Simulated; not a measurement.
# CaS and BaS side by side

CaS and BaS in one structure type (Fm3̄m), both from an LDA calculation by the program. They differ in one element alone, Ca and Ba, which stand in one column of the periodic table. Each panel has its zero at its own valence-band top.

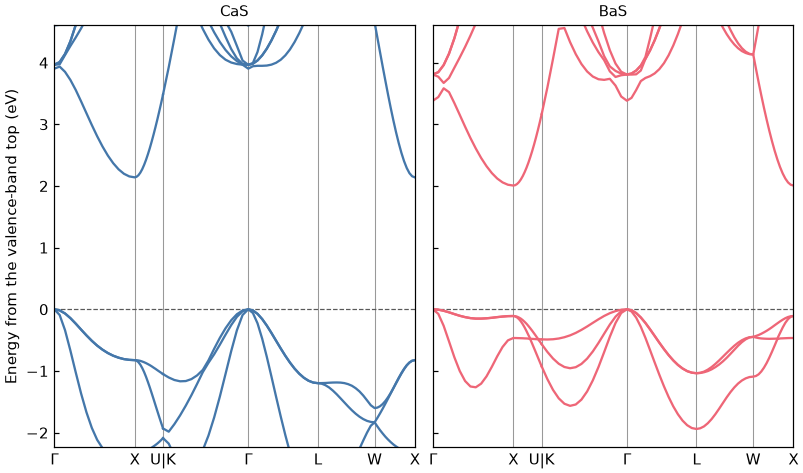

| compound | a (Å) | gap on the path (eV) | kind | valence top | conduction bottom |
| --- | --- | --- | --- | --- | --- |
| CaS | 5.69 | 2.14 | indirect | Γ | X |
| BaS | 6.39 | 2.01 | indirect | Γ | X |

From CaS to BaS the gap falls, from 2.14 to 2.01 eV. Both gaps are indirect on this path. Spin–orbit coupling is left out, which matters most for the heaviest of them.

Measured cost of the runs behind these results (SCF, bands and DOS, LDA, 2 atoms, k-mesh 8×8×8, cutoff 420 eV, dense mesh 14×14×14), on shared hosts:

| formula | hardware | wall time |
| --- | --- | --- |
| CaS | 4 threads of Intel Xeon Platinum 8375C at 2.90GHz (Ice Lake) | 1.2 s |
| BaS | 2 threads of Intel Xeon Platinum 8488C (Sapphire Rapids) | 3.3 s |
